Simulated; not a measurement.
# Al3Co2Ru: properties of a relaxed candidate

Aim: for this structure of Al3Co2Ru, compute bands, density of states and charges, tighten the relaxation, test it by its phonons and see how the gap depends on the functional.

Method: DFT PBE, scalar-relativistic, plane waves, PAW, unless a step names another level.

1 further run of the same task is left out (it didn't finish).

## Step 1: The structure to begin with

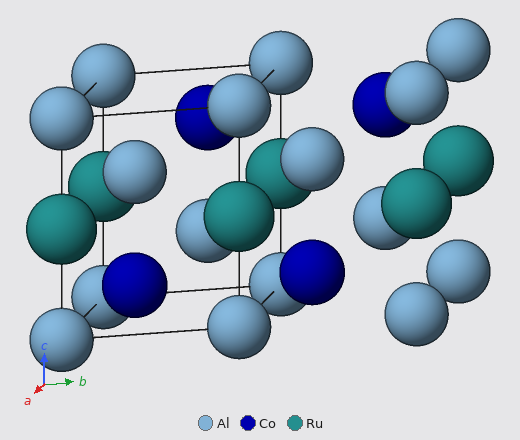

The starting structure, seen slightly off an axis (aluminium light blue, cobalt blue, ruthenium teal). 1×2×1 cells are drawn. Atoms on the faces are drawn again on the opposite ones.

Coordinates:

```xyz
6
Lattice="4.1099 0.0000 0.0000 -2.0550 3.5593 0.0000 0.0000 0.0000 5.0461" Properties=species:S:1:pos:R:3 pbc="T T T"
Al    0.0000    2.3729    1.6420
Al    2.0550    1.1864    3.4042
Al    0.0000    0.0000    0.0000
Co    0.0000    2.3729    4.2222
Co    2.0550    1.1864    0.8240
Ru    0.0000    0.0000    2.5231
```

The cell was relaxed beforehand at this level, from a generated guess; it needn't be the stable form of this composition. At a tolerance of 0.05 Å it has space group P-3m1 (No. 164); it has 12.30 Å³/atom, an uncorrected energy of -0.62 eV/atom over the elements.

## Step 2: Electronic structure at the relaxed geometry

Contents of input.yaml:

```yaml
crystal:
  lattice:
    - [4.1099416203, 0.0, 0.0]
    - [-2.0549708101, 3.5593138513, 0.0]
    - [0.0, 0.0, 5.0461478813]
  atoms:
    - { symbol: Al, position: [0.3333333333, 0.6666666667, 0.3253947196] }
    - { symbol: Al, position: [0.6666666667, 0.3333333333, 0.6746052804] }
    - { symbol: Al, position: [0.0, 0.0, 0.0] }
    - { symbol: Co, position: [0.3333333333, 0.6666666667, 0.8367133063] }
    - { symbol: Co, position: [0.6666666667, 0.3333333333, 0.1632866937] }
    - { symbol: Ru, position: [0.0, 0.0, 0.5] }
basis:
  ecutwfc: 420
kpoints:
  mp_grid: { grid: [12, 12, 8] }
  band_path:
    path:
      - [[0.0, 0.0, 0.0], [0.5, 0.0, 0.0], [0.33333333, 0.33333333, 0.0], [0.0, 0.0, 0.0], [0.0, 0.0, 0.5], [0.5, 0.0, 0.5], [0.33333333, 0.33333333, 0.5], [0.0, 0.0, 0.5]]
      - [[0.5, 0.0, 0.5], [0.5, 0.0, 0.0]]
      - [[0.33333333, 0.33333333, 0.5], [0.33333333, 0.33333333, 0.0]]
    npoints: 14
hamiltonian:
  xc: pbe
scf:
  occupations: { method: gaussian, width: 0.1 }
  n_extra_bands: 15
output:
  forces: true
  stress: true
  eigenvalues: true
  populations: true
  dos: { projected: true, de: 0.02, nscf_kmesh: { grid: [15, 15, 10] } }
  bader: true
  write_density: true
  write_potential: true
  elf: true
  volumetric_format: npy
```

Launch:

```console
> dft run input.yaml --threads 1 --pin off --max-ram 2560MiB --backend cpu --events-out ev --progress --plain --runs-dir out
```

Standard output:

```text
Warning: RAYON_NUM_THREADS=1 ignored (pool sized by the plan → 1); use --threads N
scf.n_extra_bands = 15 over 30 filled bands (N_el = 59.0): the run solves 45 bands
Engine: dft, x86_64-unknown-linux-gnu
Pseudopotentials: kind: paw
Pseudopotential: Al, paw, valence charge 3, recommended cutoff 420 eV (normal), Al.paw
Pseudopotential: Co, paw, valence charge 17, recommended cutoff 420 eV (normal), Co.paw
Pseudopotential: Ru, paw, valence charge 16, recommended cutoff 420 eV (normal), Ru.paw
Functional definition: PBE
  parameter kappa = 0.804
  parameter beta = 0.06672455060314922
  exchange = pbe_x(kappa = kappa, mu = beta*pi^2/3)
  correlation = pbe_c(beta = beta)
Crystal: 6 atoms, lattice volume = 73.818 Å³
Basis set: ecut = 420 eV, 1409 PW (Γ), exchange–correlation on 60×60×72 points (8 copies of the dense FFT grid, shifted against one another)
Bands: 45, of which v1, the nominal top of the filled ones, is band 30 counted from 1 (29 counted from 0)
Symmetry: 12 space group operations
Space group: P-3m1 (ITA 164), of the structure as read, at distance tolerance 4.2e-5 Å
k-points: 131 of 1152
Non-local potential: Al, projectors of the file, l = 0: 2, l = 1: 2, l = 2: 1
Non-local potential: Co, projectors of the file, l = 0: 3, l = 1: 2, l = 2: 3, l = 3: 1
Non-local potential: Ru, projectors of the file, l = 0: 3, l = 1: 2, l = 2: 2, l = 3: 1
PAW form: soft (Blöchl's): semilocal exchange-correlation on the pseudo side does not see the compensation charge
PAW one-centre angular grid: Al, 110 points (default); XC on 64 Gauss nodes
PAW one-centre angular grid: Co, 590 points (default); XC on 64 Gauss nodes
PAW one-centre angular grid: Ru, 590 points (default); XC on 64 Gauss nodes
Initial density: superposition of atomic densities (neutral atoms: chi_scale 0, normalization atom), corrected by the library's trained network
Initial wavefunctions: pseudopotential atomic-orbital guess
Functional: x = pbe(κ = 0.804, μ = 0.2195149727645171), c = pbe(β = 0.06672455060314922)
SCF iter   1: F=—  HF=-17747.245153 eV  |F-HF|=—  |Δ(HF+E_count)|=         —  Δρ=3.24e-3  dr2=3.54e-3  ethr=1.77e-3  ⟨swp⟩=5.9  Hψ=24947  notcnv=0  defer=431
preconditioner: auto → Kerker (q_TF=auto, 2.628 Å⁻¹)  [metal: Δε(μ)=0.016 eV  Ē_g=9.457 eV  σ=0.100 eV  W_gap=0.09  n_scr=22 (ndim 8)  ℏωp=25.6 eV  f_vac=0.000  D(μ)=1.73/eV (n_scr^D=8)]
SCF iter   2: F=—  HF=-17747.243934 eV  |F-HF|=—  |Δ(HF+E_count)|=   1.22e-3  Δρ=2.11e-3  dr2=1.91e-3  ethr=6.00e-6  ⟨swp⟩=2.4  Hψ=9914  notcnv=0  defer=487
SCF iter   3: F=—  HF=-17747.243756 eV  |F-HF|=—  |Δ(HF+E_count)|=   1.78e-4  Δρ=1.24e-3  dr2=6.32e-4  ethr=3.24e-6  ⟨swp⟩=2.0  Hψ=6708  notcnv=0  defer=487
SCF iter   4: F=—  HF=-17747.243696 eV  |F-HF|=—  |Δ(HF+E_count)|=   5.99e-5  Δρ=3.96e-4  dr2=6.42e-5  ethr=1.07e-6  ⟨swp⟩=1.4  Hψ=5397  notcnv=0  defer=487
SCF iter   5: F=—  HF=-17747.243809 eV  |F-HF|=—  |Δ(HF+E_count)|=   1.13e-4  Δρ=9.74e-5  dr2=5.49e-6  ethr=1.09e-7  ⟨swp⟩=2.2  Hψ=8054  notcnv=0  defer=487
SCF iter   6: F=—  HF=-17747.243809 eV  |F-HF|=—  |Δ(HF+E_count)|=   3.10e-7  Δρ=2.72e-5  dr2=3.85e-7  ethr=9.30e-9  ⟨swp⟩=1.0  Hψ=4790  notcnv=0  defer=487
SCF iter   7: F=-17747.243809 eV  HF=-17747.243809 eV  |F-HF|=2.03e-8  |Δ(HF+E_count)|=   4.19e-8  Δρ=8.33e-6  dr2=2.97e-8  ethr=1.69e-10  ⟨swp⟩=14.0  Hψ=40546  notcnv=0
SCF 1 converged in 7 iterations: F = -17747.243809 eV  dr2 = 2.97e-8
NSCF: frozen V_eff on 129 k-points
NSCF: frozen V_eff on 238 k-points
SCF converged after 7 iterations
Free energy (F): -17747.243809 eV
Harris-Foulkes:  -17747.243809 eV  (|F-HF|=2.03e-8)
Internal energy: -17747.235193 eV  (E = F + TS)
E sigma→0 (E₀):  -17747.239501 eV
Entropy (-TS):   -0.008616 eV (-1.436 meV/atom)
Fermi energy:    14.735268 eV
--- Per-component energies (eV) ---
  E_band       = -690.247623
  E_kinetic    = 1508.901720
  E_local      = -9223.399576  (includes V_loc(G=0)·N_el)
  E_nonlocal   = 1288.007697
  E_hartree    = 3850.421895
  E_xc         = -633.367928
  E_vxc        = -743.875902  (∫ρ·V_xc dr)
  E_paw        = -7899.426597  (= ΣΔE_a)
  E_vpaw       = -1220.743582  (= ΣTr[D̂ρ^β])
  E_aug_tail   = -0.000072  (compensation charges beyond the density's cutoff)
  E_ewald      = -6638.372332
  E_smearing   = -0.008616  (= −TS)
  E_closure    = 0.000000  (closes the sum)
  Σ components = -17747.243809   (vs F -17747.243809, Δ=0.00e0)
--- Forces (eV/Å), atoms counted from 1 ---
  atom   1  Al    -0.00000000     0.00000000     0.00061090
  atom   2  Al     0.00000000    -0.00000000    -0.00061090
  atom   3  Al     0.00000000    -0.00000000    -0.00000000
  atom   4  Co    -0.00000000    -0.00000000    -0.00032868
  atom   5  Co    -0.00000000     0.00000000     0.00032868
  atom   6  Ru    -0.00000000    -0.00000000     0.00000000
  max |Σ_I F_I| component: 2.31e-18 eV/Å
--- Stress (GPa, compression-positive) ---
       -0.011769      -0.000000      -0.000000
       -0.000000      -0.011769       0.000000
        0.000000       0.000000      -0.008730
  P = ⅓ Tr σ = -0.0108 GPa (-0.108 kbar)
--- Band table (eV; the first three rows and the last of 131) ---
  k-point 0: bands = ["-79.5856", "-79.5820", "-57.1381", "-42.9031", "-42.9031", "-42.9015", "-42.8883", "-42.8883", "-42.8873", "-27.2282", "-27.2123", "-27.2123", "4.3878", "8.9582", "9.6289", "11.0579", "11.0579", "11.7900", "11.7900", "11.9402", "11.9402", "13.8637", "13.8768", "13.8768", "13.9028", "13.9824", "13.9824", "14.3953", "14.3953", "14.4307", "18.0040", "18.0040", "18.6735", "18.6735", "19.0691", "20.6892", "20.8055", "20.8055", "20.8553", "23.3416", "23.3484", "23.3484", "24.3244", "24.3244", "24.8602"]
  k-point 1: bands = ["-79.5856", "-79.5820", "-57.1380", "-42.9031", "-42.9031", "-42.9015", "-42.8883", "-42.8883", "-42.8873", "-27.2285", "-27.2123", "-27.2123", "4.4863", "8.4197", "9.9775", "10.9834", "10.9834", "11.7330", "11.7330", "12.0945", "12.0945", "13.4587", "13.6409", "13.6409", "14.3098", "14.3098", "14.3333", "14.3622", "14.3622", "14.7483", "18.0113", "18.0113", "18.5947", "18.5947", "18.9786", "20.3827", "20.7241", "20.7241", "20.8747", "22.7827", "22.7827", "23.2645", "24.7307", "24.7307", "25.4182"]
  k-point 2: bands = ["-79.5857", "-79.5820", "-57.1380", "-42.9031", "-42.9031", "-42.9015", "-42.8883", "-42.8883", "-42.8874", "-27.2289", "-27.2123", "-27.2123", "4.7784", "7.5595", "10.3544", "10.8390", "10.8390", "11.6974", "11.6974", "12.3127", "12.3127", "13.3539", "13.5182", "13.5182", "14.1869", "14.2482", "14.2482", "14.7171", "14.7171", "15.8941", "17.9252", "17.9252", "18.5591", "18.5591", "18.7157", "20.0091", "20.4528", "20.4528", "20.7060", "22.0660", "22.0660", "23.0459", "25.5586", "25.5586", "26.2599"]
  k-point 130: bands = ["-79.5838", "-79.5838", "-57.1377", "-42.9058", "-42.9049", "-42.9049", "-42.8862", "-42.8856", "-42.8856", "-27.2284", "-27.2179", "-27.2179", "8.8025", "8.8025", "9.1142", "9.4756", "9.4756", "10.0564", "12.2325", "12.6918", "12.6918", "12.7927", "12.7927", "13.1201", "13.9080", "13.9323", "13.9323", "13.9987", "14.0245", "14.0245", "15.3889", "15.9215", "15.9215", "21.4891", "21.4891", "22.5179", "22.6335", "22.7453", "22.7453", "23.5192", "23.5192", "23.7558", "24.5389", "24.6348", "24.6348"]
--- Löwdin populations: 6 sites ---
  site symbol       q [e]
     0     Al      3.0584
     1     Al      3.0584
     2     Al      3.1073
     3     Co     16.5820
     4     Co     16.5820
     5     Ru     16.1670
  spilling = 0.007541 (of n_electrons = 59.000000)
--- Bader charges: 6 sites ---
  site symbol  charge [e]  shift [e]
     0     Al      1.8609     0.0005
     1     Al      1.8609     0.0005
     2     Al      1.8393     0.0004
     3     Co     -1.4704     0.0008
     4     Co     -1.4704     0.0008
     5     Ru     -2.6204     0.0002
  estimated error of the sums over rays = 6.7e-4 e
```

Run time: 2 min. Hardware: 1 thread of Intel Xeon at 2.70GHz, shared host; peak memory 0.76 GiB.

Site by site:

| atom | Löwdin electrons | Bader charge (e) | Bader volume (Å³) |
| --- | --- | --- | --- |
| Al1 | 3.06 | +1.86 | 5.7 |
| Al2 | 3.06 | +1.86 | 5.7 |
| Al3 | 3.11 | +1.84 | 5.8 |
| Co4 | 16.58 | -1.47 | 16.7 |
| Co5 | 16.58 | -1.47 | 16.7 |
| Ru6 | 16.17 | -2.62 | 23.3 |

The Löwdin counts miss 0.44 of the 59 electrons, which the atomic orbitals do not span, so they are no charges.

From bands.tsv, the levels nearest the Fermi level at the path's corners, in eV from the Fermi level:

```
point  band 27  band 28  band 29  band 30  band 31  band 32  band 33  band 34
    Γ    -0.75    -0.34    -0.34    -0.30     3.27     3.27     3.94     3.94
    M    -1.07    -1.04    -0.82    -0.80     0.44     1.48     2.29     3.80
    K    -0.99    -0.96    -0.91    -0.91     1.16     1.58     1.58     4.16
    Γ    -0.75    -0.34    -0.34    -0.30     3.27     3.27     3.94     3.94
    A    -0.88     0.45     0.45     2.85     2.85     3.05     3.56     4.38
    L    -0.96    -0.94    -0.85    -0.21     0.97     1.78     2.48     3.37
    H    -0.80    -0.74    -0.71    -0.71     0.65     1.19     1.19     6.75
    A    -0.88     0.45     0.45     2.85     2.85     3.05     3.56     4.38
    L    -0.96    -0.94    -0.85    -0.21     0.97     1.78     2.48     3.37
    M    -1.07    -1.04    -0.82    -0.80     0.44     1.48     2.29     3.80
    H    -0.80    -0.74    -0.71    -0.71     0.65     1.19     1.19     6.75
    K    -0.99    -0.96    -0.91    -0.91     1.16     1.58     1.58     4.16
```

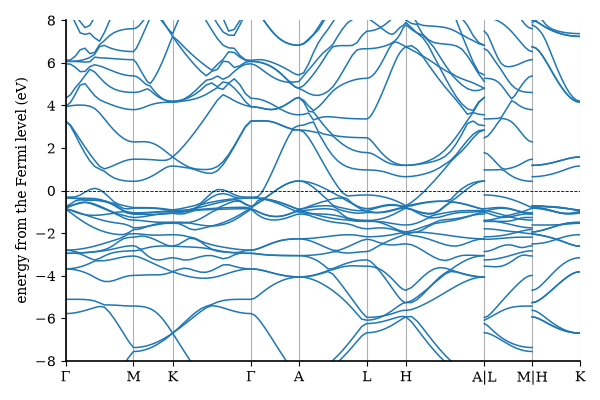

Bands along the path. Deeper bands lie below the window drawn.

Counts of states by energy window (eV from the Fermi level), total and by projection:

```
from  to  total  Al 3s  Al 3p  Co 3d  Ru 4d
  -8  -7   0.99   0.32   0.39   0.02   0.04
  -7  -6   1.47   0.53   0.52   0.08   0.15
  -6  -5   2.21   0.68   0.61   0.33   0.47
  -5  -4   2.02   0.27   0.69   0.28   0.61
  -4  -3   4.35   0.17   1.37   1.06   1.52
  -3  -2   5.50   0.06   1.26   2.61   1.43
  -2  -1   8.57   0.04   0.64   5.61   1.97
  -1   0   8.68   0.03   0.53   6.29   1.56
   0   1   2.04   0.02   0.39   1.09   0.40
   1   2   2.80   0.12   0.78   1.08   0.56
   2   3   1.46   0.11   0.61   0.31   0.23
   3   4   1.10   0.18   0.33   0.16   0.07
   4   5   3.03   0.89   0.65   0.32   0.28
   5   6   2.73   0.72   0.93   0.21   0.17
```

Below -8 eV lie 25 or so more states.

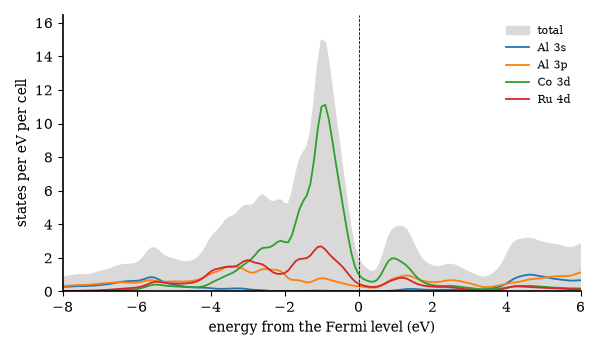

Total and projected density of states, smoothed over about 0.40 eV.

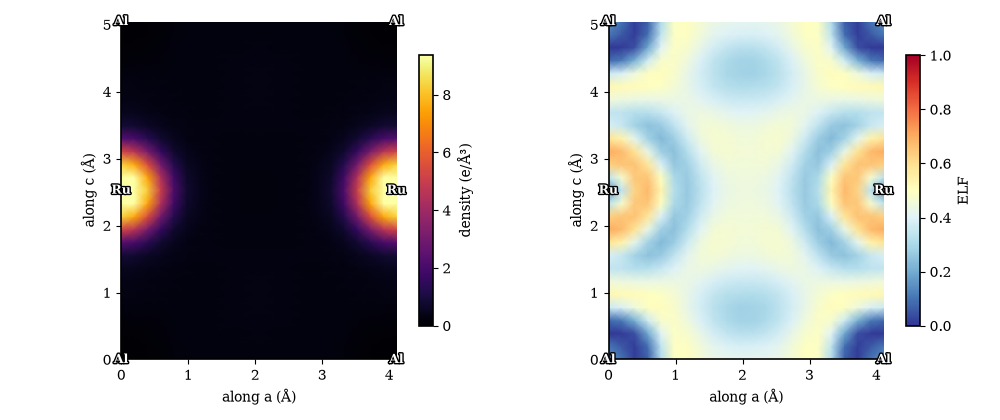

Density (left) and ELF (right) in a lattice plane of the grid's cell (edges 4.11 and 5.05 Å, at 0.000 of the third edge), which holds Al and Ru. Only atoms in the plane are labelled. Both are smooth fields of the valence electrons: close to the nuclei they are not physical.

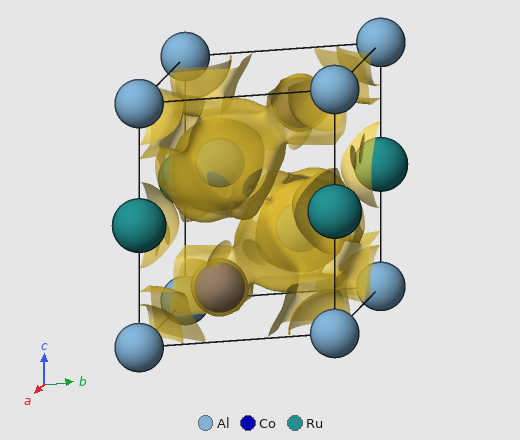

Surface of ELF = 0.46, drawn in one cell.

The highest ELF values outside the cores: 0.52 in the shell around Al, 1.0 Å from Al; 0.52 on the Al–Ru line, 1.0 Å from Al; 0.50 beside Al, off the lines to its neighbours, 1.1 Å from Al.

(Continued in part 2 of 4.)
